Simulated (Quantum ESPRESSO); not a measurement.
# Bands by layer and vacuum level of monolayer T-NbTe2, part 4 of 7

Aim: the bands that angle-resolved photoemission would see on monolayer T-NbTe2, and the vacuum level. The plain 1×1 cell leaves out the charge-density wave that the real sheet forms. Spin–orbit coupling is left out of the bands unless a step names it.

Quantum ESPRESSO 7.5; DFT, PBEsol, plane waves, ultrasoft GBRV pseudopotentials, scalar-relativistic (the session's first sound run).

So far, work function, upper face (eV): step 5 (planar potential and vacuum level) 4.70.

### Step 6. Bands by layer

The bands are solved at chosen points on the fixed potential, and their plane-wave coefficients give each state's share by layer.

Input file bands.in:

```
&control
  calculation = 'bands'
  prefix = 'pes'
  outdir = './tmp'
  pseudo_dir = './pp'
  verbosity = 'high'
/
&system
  ibrav = 0
  nat = 3
  ntyp = 2
  ecutwfc = 40.0
  ecutrho = 200.0
  occupations = 'smearing'
  nbnd = 21
  smearing = 'fd'
  degauss = 0.00367
/
&electrons
  conv_thr = 1.8e-08
  mixing_beta = 0.3
  electron_maxstep = 120
  mixing_mode = 'local-TF'
  diago_full_acc = .true.
/
ATOMIC_SPECIES
Te 127.6000 te_pbesol_v1.uspp.F.UPF
Nb 92.9064 nb_pbesol_v1.uspp.F.UPF
CELL_PARAMETERS angstrom
 3.720463970 0.000000000 0.000000000
 -1.860231990 3.222014810 0.000000000
 0.000000000 0.000000000 18.636577900
ATOMIC_POSITIONS crystal
Te 0.333333330 0.666666670 0.596074020
Nb 0.000000000 0.000000000 0.500000000
Te 0.666666670 0.333333330 0.403925980
K_POINTS crystal
48
 0.33333333 0.33333333 0.00000000 1
 0.31666667 0.31666667 0.00000000 1
 0.30000000 0.30000000 0.00000000 1
 0.28333333 0.28333333 0.00000000 1
 0.26666667 0.26666667 0.00000000 1
 0.25000000 0.25000000 0.00000000 1
 ! [... 40 more points ...]
 0.36666667 0.26666667 0.00000000 1
 0.35000000 0.30000000 0.00000000 1
```

The run is started by

```console
OMP_NUM_THREADS=1 mpirun -n 4 pw.x -nk 4 -in bands.in > bands.out
```

The program printed:

```text
[banner, memory and clock lines left out]
Program PWSCF v.7.5 starts

          URL

     Atomic positions and unit cell read from directory:
     ./tmp/pes.save/

     Message from routine setup:
     using ibrav=0 with symmetry is DISCOURAGED, use correct ibrav instead

     G-vector sticks info

     bravais-lattice index     =            0
     lattice parameter (alat)  =       7.0307  a.u.
     unit-cell volume          =    1507.6044 (a.u.)^3
     number of atoms/cell      =            3
     number of atomic types    =            2
     number of electrons       =        25.00
     number of Kohn-Sham states=           21
     kinetic-energy cutoff     =      40.0000  Ry
     charge density cutoff     =     200.0000  Ry
     Exchange-correlation= SLA  PW   PSX  PSC
                           (   1   4  10   8   0   0   0)

     celldm(1)=   7.030658  celldm(2)=   0.000000  celldm(3)=   0.000000
     celldm(4)=   0.000000  celldm(5)=   0.000000  celldm(6)=   0.000000

     crystal axes: (cart. coord. in units of alat)
               a(1) = (   1.000000   0.000000   0.000000 )
               a(2) = (  -0.500000   0.866025   0.000000 )
               a(3) = (   0.000000   0.000000   5.009208 )

     reciprocal axes: (cart. coord. in units 2 pi/alat)
               b(1) = (  1.000000  0.577351 -0.000000 )
               b(2) = (  0.000000  1.154701  0.000000 )
               b(3) = (  0.000000 -0.000000  0.199632 )

     PseudoPot. # 1 for Te read from file:
     ./pp/te_pbesol_v1.uspp.F.UPF
     Pseudo is Ultrasoft + core correction, Zval =  6.0
     Generated by new atomic code, or converted to UPF format
     Using radial grid of  891 points,  5 beta functions with:
                l(1) =   0
                l(2) =   0
                l(3) =   1
                l(4) =   1
                l(5) =   2
     Q(r) pseudized with  6 coefficients,  rinner =    1.800   1.800   1.800
                                                       1.800   1.800

     PseudoPot. # 2 for Nb read from file:
     ./pp/nb_pbesol_v1.uspp.F.UPF
     Pseudo is Ultrasoft + core correction, Zval = 13.0
     Generated by new atomic code, or converted to UPF format
     Using radial grid of  887 points,  6 beta functions with:
                l(1) =   0
                l(2) =   0
                l(3) =   1
                l(4) =   1
                l(5) =   2
                l(6) =   2
     Q(r) pseudized with  6 coefficients,  rinner =    1.000   1.000   1.000
                                                       1.000   1.000

     atomic species   valence    mass     pseudopotential
     Te                6.00   127.60000     Te( 1.00)
     Nb               13.00    92.90640     Nb( 1.00)

     12 Sym. Ops., with inversion, found

                                    s                        frac. trans.

      isym =  1     identity

 cryst.   s( 1) = (     1          0          0      )
                  (     0          1          0      )
                  (     0          0          1      )

 cart.    s( 1) = (  1.0000000 -0.0000000  0.0000000 )
                  (  0.0000000  1.0000000  0.0000000 )
                  (  0.0000000  0.0000000  1.0000000 )

      isym =  2     180 deg rotation - cart. axis [1,0,0]

 cryst.   s( 2) = (     1          0          0      )
                  (    -1         -1          0      )
                  (     0          0         -1      )

 cart.    s( 2) = (  1.0000000  0.0000000  0.0000000 )
                  (  0.0000000 -1.0000000  0.0000000 )
                  (  0.0000000  0.0000000 -1.0000000 )

      isym =  3     120 deg rotation - cryst. axis [0,0,1]

 cryst.   s( 3) = (     0          1          0      )
                  (    -1         -1          0      )
                  (     0          0          1      )

 cart.    s( 3) = ( -0.5000000 -0.8660258  0.0000000 )
                  (  0.8660250 -0.5000000  0.0000000 )
                  (  0.0000000  0.0000000  1.0000000 )

      isym =  4     120 deg rotation - cryst. axis [0,0,-1]

 cryst.   s( 4) = (    -1         -1          0      )
                  (     1          0          0      )
                  (     0          0          1      )

 cart.    s( 4) = ( -0.5000000  0.8660258  0.0000000 )
                  ( -0.8660250 -0.5000000  0.0000000 )
                  (  0.0000000  0.0000000  1.0000000 )

      isym =  5     180 deg rotation - cryst. axis [0,1,0]

 cryst.   s( 5) = (    -1         -1          0      )
[...]
cart.    s( 5) = ( -0.5000000 -0.8660258  0.0000000 )
[...]
isym =  6     180 deg rotation - cryst. axis [1,1,0]

 cryst.   s( 6) = (     0          1          0      )
[...]
cart.    s( 6) = ( -0.5000000  0.8660258  0.0000000 )
[...]
isym =  7     inversion

 cryst.   s( 7) = (    -1          0          0      )
[...]
cart.    s( 7) = ( -1.0000000  0.0000000  0.0000000 )
[...]
isym =  8     inv. 180 deg rotation - cart. axis [1,0,0]

 cryst.   s( 8) = (    -1          0          0      )
[...]
cart.    s( 8) = ( -1.0000000 -0.0000000  0.0000000 )
[...]
isym =  9     inv. 120 deg rotation - cryst. axis [0,0,1]

 cryst.   s( 9) = (     0         -1          0      )
[...]
cart.    s( 9) = (  0.5000000  0.8660258  0.0000000 )
[...]
isym = 10     inv. 120 deg rotation - cryst. axis [0,0,-1]

 cryst.   s(10) = (     1          1          0      )
[...]
cart.    s(10) = (  0.5000000 -0.8660258  0.0000000 )
[...]
isym = 11     inv. 180 deg rotation - cryst. axis [0,1,0]

 cryst.   s(11) = (     1          1          0      )
                  (     0         -1          0      )
                  (     0          0          1      )

 cart.    s(11) = (  0.5000000  0.8660258  0.0000000 )
                  (  0.8660250 -0.5000000  0.0000000 )
                  (  0.0000000  0.0000000  1.0000000 )

      isym = 12     inv. 180 deg rotation - cryst. axis [1,1,0]

 cryst.   s(12) = (     0         -1          0      )
                  (    -1          0          0      )
                  (     0          0          1      )

 cart.    s(12) = (  0.5000000 -0.8660258  0.0000000 )
                  ( -0.8660250 -0.5000000  0.0000000 )
                  (  0.0000000  0.0000000  1.0000000 )

   Cartesian axes

     site n.     atom                  positions (alat units)
         1        Te     tau(   1) = (  -0.0000000   0.5773500   2.9858588  )
         2        Nb     tau(   2) = (   0.0000000   0.0000000   2.5046040  )
[...]
k(   10) = (   0.1833333   0.3175428   0.0000000), wk =   0.0416667
        k(   11) = (   0.1666667   0.2886753   0.0000000), wk =   0.0416667
        k(   12) = (   0.1500000   0.2598077   0.0000000), wk =   0.0416667
        k(   13) = (   0.1333333   0.2309402   0.0000000), wk =   0.0416667
        k(   14) = (   0.1166667   0.2020727   0.0000000), wk =   0.0416667
        k(   15) = (   0.1000000   0.1732052   0.0000000), wk =   0.0416667
        k(   16) = (   0.0833333   0.1443376   0.0000000), wk =   0.0416667
[...]
cryst. coord.
[...]
k(   41) = (   0.4666667   0.0666667   0.0000000), wk =   0.0416667
        k(   42) = (   0.4500000   0.1000000   0.0000000), wk =   0.0416667
        k(   43) = (   0.4333333   0.1333333   0.0000000), wk =   0.0416667
        k(   44) = (   0.4166667   0.1666667   0.0000000), wk =   0.0416667
        k(   45) = (   0.4000000   0.2000000   0.0000000), wk =   0.0416667
        k(   46) = (   0.3833333   0.2333333   0.0000000), wk =   0.0416667
        k(   47) = (   0.3666667   0.2666667   0.0000000), wk =   0.0416667
        k(   48) = (   0.3500000   0.3000000   0.0000000), wk =   0.0416667

     Dense  grid:    72027 G-vectors     FFT dimensions: (  32,  32, 160)

     Smooth grid:    51531 G-vectors     FFT dimensions: (  30,  30, 144)

     Dynamical RAM for                 wfc:       2.06 MB

     Dynamical RAM for     wfc (w. buffer):       2.06 MB

     Dynamical RAM for           str. fact:       2.20 MB

     Dynamical RAM for           local pot:       0.00 MB

     Dynamical RAM for          nlocal pot:       4.32 MB

     Dynamical RAM for                qrad:       2.27 MB

     Dynamical RAM for          rho,v,vnew:       7.05 MB

     Dynamical RAM for           G-vectors:       4.51 MB

     Dynamical RAM for          h,s,v(r/c):       0.08 MB

     Dynamical RAM for          <psi|beta>:       0.01 MB

     Dynamical RAM for                 psi:       4.13 MB

     Dynamical RAM for                hpsi:       4.13 MB

     Dynamical RAM for                spsi:       4.13 MB

     Dynamical RAM for      wfcinit/wfcrot:       4.14 MB

     Dynamical RAM for           addusdens:      52.48 MB

     The potential is recalculated from file :
     ./tmp/pes.save/charge-density

     negative rho (up, down):  2.218E-03 0.000E+00
     Starting wfcs are   21 randomized atomic wfcs

     Band Structure Calculation
     Davidson diagonalization with overlap

     Computing kpt #:     1  of    12 on this pool

     Computing kpt #:     2  of    12 on this pool

     Computing kpt #:     3  of    12 on this pool

     Computing kpt #:     4  of    12 on this pool

     Computing kpt #:     5  of    12 on this pool

     Computing kpt #:     6  of    12 on this pool

     Computing kpt #:     7  of    12 on this pool

     Computing kpt #:     8  of    12 on this pool

     Computing kpt #:     9  of    12 on this pool

     Computing kpt #:    10  of    12 on this pool

     Computing kpt #:    11  of    12 on this pool

     Computing kpt #:    12  of    12 on this pool

     ethr =  7.20E-11,  avg # of iterations = 53.8

     End of band structure calculation

          k = 0.3333 0.5774 0.0000 (  6501 PWs)   bands (ev):

   -54.9771 -31.1523 -31.1523 -31.0016 -10.2116 -10.2116  -3.8982  -3.7715
    -3.7715  -2.5117  -2.1875  -2.1875   1.4316   1.4717   1.4717   3.3787
     3.3787   5.3332   6.8976   6.8976   7.3604

          k = 0.3167 0.5485 0.0000 (  6469 PWs)   bands (ev):

   -54.9771 -31.1580 -31.1459 -31.0017 -10.2313 -10.2062  -4.0233  -3.7757
    -3.6082  -2.5281  -2.1744  -2.1740   1.3499   1.4001   1.6327   3.1664
     3.5904   5.3552   6.7579   6.8615   7.5430

          k = 0.3000 0.5196 0.0000 (  6459 PWs)   bands (ev):

   -54.9772 -31.1625 -31.1393 -31.0021 -10.2591 -10.2245  -4.1379  -3.7761
    -3.3870  -2.5600  -2.1921  -2.0959   1.2692   1.3405   1.7900   2.9585
     3.7994   5.4169   6.5190   6.8168   7.8631

          k = 0.2833 0.4907 0.0000 (  6459 PWs)   bands (ev):

   -54.9774 -31.1654 -31.1328 -31.0028 -10.2954 -10.2691  -4.1924  -3.7717
    -3.1564  -2.5775  -2.2462  -1.9787   1.1980   1.2933   1.9193   2.7778
     3.9838   5.5130   6.3129   6.7681   7.5968

          k = 0.2667 0.4619 0.0000 (  6459 PWs)   bands (ev):

   -54.9777 -31.1667 -31.1262 -31.0037 -10.3409 -10.3401  -4.1828  -3.7613
    -2.9226  -2.5648  -2.3368  -1.8376   1.1266   1.2571   2.0087   2.6451
     4.1171   5.6393   6.1765   6.7102   7.2866

          k = 0.2500 0.4330 0.0000 (  6457 PWs)   bands (ev):

   -54.9781 -31.1662 -31.1198 -31.0050 -10.4380 -10.3925  -4.1100  -3.7432
    -2.6906  -2.5161  -2.4602  -1.6800   1.0426   1.2304   2.0578   2.5683
     4.1751   5.7883   6.1253   6.6089   7.0664

          k = 0.2333 0.4041 0.0000 (  6445 PWs)   bands (ev):

   -54.9786 -31.1638 -31.1136 -31.0066 -10.5568 -10.4519  -3.9778  -3.7152
    -2.6110  -2.4650  -2.4309  -1.5109   0.9390   1.2116   2.0830   2.5346
     4.1521   5.9288   6.1422   6.4551   6.9534

          k = 0.2167 0.3753 0.0000 (  6435 PWs)   bands (ev):

   -54.9791 -31.1597 -31.1077 -31.0084 -10.6923 -10.5167  -3.7924  -3.6741
    -2.7789  -2.3120  -2.2543  -1.3352   0.8199   1.2004   2.0941   2.5314
     4.0648   5.9298   6.1651   6.4198   6.8531

          k = 0.2000 0.3464 0.0000 (  6429 PWs)   bands (ev):

[...]
3.9377   5.7458   6.1169   6.5603   6.7276

          k = 0.1833 0.3175 0.0000 (  6441 PWs)   bands (ev):

[...]
3.7897   5.5187   5.9784   6.4769   6.8634

          k = 0.1667 0.2887 0.0000 (  6443 PWs)   bands (ev):

[...]
3.6334   5.2948   5.7884   6.2879   7.1174

          k = 0.1500 0.2598 0.0000 (  6433 PWs)   bands (ev):

[...]
3.4788   5.0849   5.5827   6.0995   7.3645

          k = 0.1333 0.2309 0.0000 (  6427 PWs)   bands (ev):

[...]
3.3383   4.8927   5.3809   5.9217   7.3155

          k = 0.1167 0.2021 0.0000 (  6415 PWs)   bands (ev):

[...]
3.3060   4.7198   5.1929   5.7570   7.1253

          k = 0.1000 0.1732 0.0000 (  6395 PWs)   bands (ev):

[...]
3.4973   4.5666   5.0239   5.6056   6.9083

          k = 0.0833 0.1443 0.0000 (  6403 PWs)   bands (ev):

[...]
3.6783   4.4331   4.8770   5.4669   6.6723

[...]
k = 0.4667 0.3464 0.0000 (  6462 PWs)   bands (ev):

[...]
3.8476   4.9026   5.4285   6.3313   7.2655

          k = 0.4500 0.3753 0.0000 (  6459 PWs)   bands (ev):

[...]
3.8805   5.0875   5.5487   6.7419   7.2508

          k = 0.4333 0.4041 0.0000 (  6471 PWs)   bands (ev):

[...]
3.9056   5.3034   5.6532   7.1716   7.1815

          k = 0.4167 0.4330 0.0000 (  6473 PWs)   bands (ev):

[...]
3.9129   5.5483   5.6915   7.0618   7.4936

          k = 0.4000 0.4619 0.0000 (  6485 PWs)   bands (ev):

   -54.9775 -31.1746 -31.1228 -31.0029 -10.3726 -10.1955  -4.5516  -3.7613
    -2.8042  -2.5100  -2.2840  -1.7943   0.7459   1.7546   1.8910   2.9021
     3.8928   5.6428   5.8183   6.9845   7.6678

          k = 0.3833 0.4907 0.0000 (  6481 PWs)   bands (ev):

   -54.9773 -31.1697 -31.1304 -31.0024 -10.3219 -10.1926  -4.4001  -3.7582
    -3.0505  -2.5372  -2.3104  -1.9065   0.9183   1.7091   1.7820   2.9205
     3.8344   5.5377   6.1080   6.9500   7.7823

          k = 0.3667 0.5196 0.0000 (  6485 PWs)   bands (ev):

   -54.9772 -31.1643 -31.1381 -31.0020 -10.2748 -10.1935  -4.2303  -3.7601
    -3.3349  -2.5392  -2.2722  -2.0235   1.0952   1.6364   1.6676   3.0224
     3.7282   5.4299   6.4098   6.9357   7.7415

          k = 0.3500 0.5485 0.0000 (  6487 PWs)   bands (ev):

   -54.9771 -31.1584 -31.1455 -31.0017 -10.2362 -10.1994  -4.0466  -3.7655
    -3.5981  -2.5238  -2.2243  -2.1269   1.2752   1.5529   1.5545   3.1829
     3.5726   5.3573   6.7066   6.9216   7.5225

     XML data file, pseudopotentials, collected wavefunctions

                                        0.00s GPU  (     683 calls)
```

The job ended after 15 s (4 MPI ranks of Intel Xeon 6975P-C (Granite Rapids), shared host).

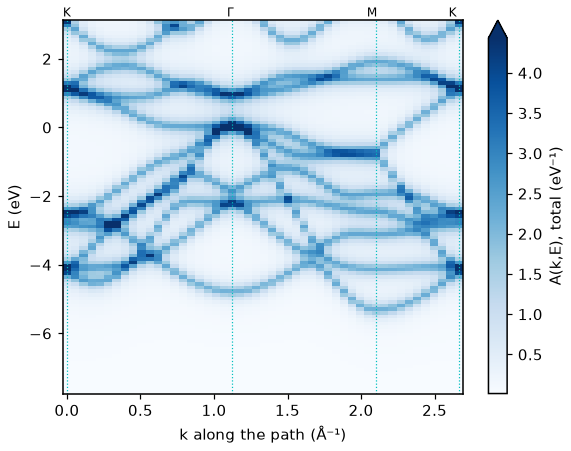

A(k,E), total over k along the path and E. Zero: Fermi level.

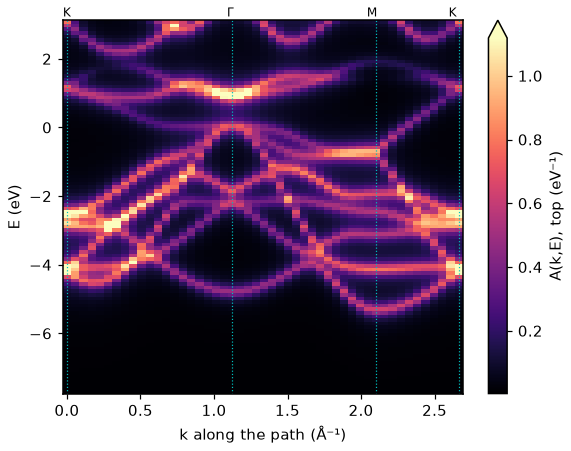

A(k,E), top over k along the path and E. Zero: Fermi level.

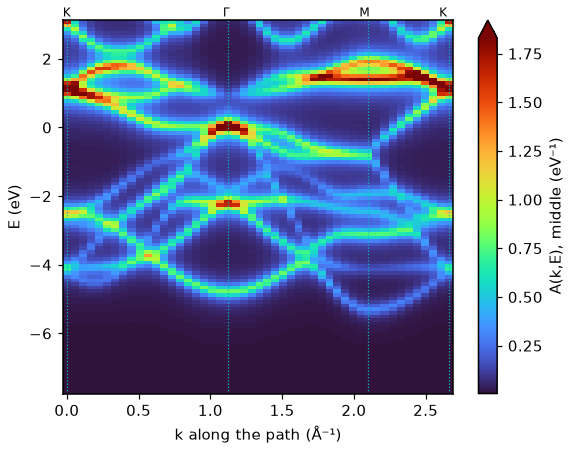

A(k,E), middle over k along the path and E. Zero: Fermi level.

Peaks of A(k,E) at the labelled points: for each region the eleven nearest the zero at most, each over 6 % of that point's highest, and the highest may be left out; weight and spread sum the levels within three half widths or 0.3 eV, so near peaks share levels. Peaks of the spectral function, the first 40 of 51 rows:

```
point  weight on  E (eV)  A (1/eV)  weight near the peak  rms spread of levels (eV)
    K      total   -4.12     5.648                     3                       0.06
    K      total    -2.8     3.009                     3                      0.153
    K      total    -2.5     4.677                     3                      0.153
    K      total    1.14     6.306                     3                      0.019
    K      total    3.06     4.289                     2                          0
    K        top   -4.12     1.644                 0.881                      0.061
    K        top   -2.82     1.072                 0.907                      0.161
    K        top   -2.52     1.241                 0.907                      0.161
    K        top    1.16     0.756                 0.355                      0.012
    K        top    3.06     0.783                 0.366                          0
    K     middle    -4.1     0.725                 0.364                      0.051
    K     middle    -2.5     1.228                 0.592                      0.063
    K     middle    1.14      3.26                 1.556                      0.019
    K     middle    3.06     1.682                 0.783                          0
    Γ      total   -4.78     2.151                     1                          0
    Γ      total    -2.2     4.569                     3                      0.183
    Γ      total   -1.84     2.754                     3                      0.183
    Γ      total    0.04     6.484                     3                      0.011
    Γ      total    0.96     4.437                     2                          0
    Γ        top   -4.78     0.484                 0.225                          0
    Γ        top    -2.2     0.671                 0.583                      0.193
    Γ        top   -1.82      0.75                 0.583                      0.193
    Γ        top    0.02     0.695                 0.306                      0.011
    Γ        top    0.96     1.628                 0.756                          0
    Γ     middle   -4.78     0.801                 0.373                          0
    Γ     middle    -2.2      1.86                 0.944                       0.11
    Γ     middle    0.04     2.671                 1.256                      0.009
    Γ     middle    0.94     0.199                 0.057                          0
    M      total    -5.3     2.179                     1                          0
    M      total   -4.12     2.233                     1                          0
    M      total   -3.12     2.334                     1                          0
    M      total   -2.44     2.441                     1                          0
    M      total   -1.92     2.407                     1                          0
    M      total   -0.76     3.494                     2                      0.074
    M      total    1.42     2.345                     1                          0
    M      total     1.9     2.346                     1                          0
    M        top    -5.3     0.629                 0.288                          0
    M        top   -4.12     0.803                 0.366                          0
    M        top   -3.12     0.544                  0.23                          0
    M        top   -2.44     0.551                 0.219                          0
```

States with weight above 0.08 nearest the zero at K of the zone, within the window kept, -5.3 to 3.1 eV (levels that the program groups as degenerate share a row):

```csv
E (eV),"weight, total","weight, top","weight, middle"
-4.21,1.00,0.32,0.07
-4.09,2.00,0.56,0.29
-2.83,1.00,0.40,0.02
-2.50,2.00,0.51,0.57
1.12,1.00,0.04,0.59
1.16,2.00,0.32,0.96
3.06,2.00,0.37,0.78
```

States with weight above 0.08 nearest the zero at Γ of the zone, within the window kept, -5.3 to 3.1 eV (levels that the program groups as degenerate share a row):

| E (eV) | weight, total | weight, top | weight, middle |
| --- | --- | --- | --- |
| -4.79 | 1.00 | 0.23 | 0.37 |
| -2.21 | 2.00 | 0.27 | 0.86 |
| -1.82 | 1.00 | 0.31 | 0.08 |
| 0.02 | 1.00 | 0.20 | 0.24 |
| 0.04 | 2.00 | 0.10 | 1.02 |
| 0.95 | 2.00 | 0.76 | 0.06 |

States with weight above 0.08 nearest the zero at M of the zone, within the window kept, -5.3 to 3.1 eV (levels that the program groups as degenerate share a row):

```
E (eV)  weight, total  weight, top  weight, middle
 -5.31           1.00         0.29            0.14
 -4.13           1.00         0.37            0.07
 -3.12           1.00         0.23            0.34
 -2.45           1.00         0.22            0.19
 -1.92           1.00         0.29            0.20
 -0.84           1.00         0.17            0.31
 -0.69           1.00         0.35            0.07
  1.41           1.00         0.01            0.82
  1.91           1.00         0.07            0.58
```

(Continued in part 5 of 7.)

[Logs are printed without paths, hosts, clocks, repeated set-up lines and the standing remarks that a program may print on its own settings, such as how far it seeks lower states.]

[Hosts, paths, dates, database ids (printed as entryN), source tags and the programs' standing remarks are cut or masked in the printed files.]

[Maps of the electrostatic potential energy from the unnamed code leave out the sawtooth potential of an applied field or a dipole correction, so their vacuum need not be flat; work functions include it.]
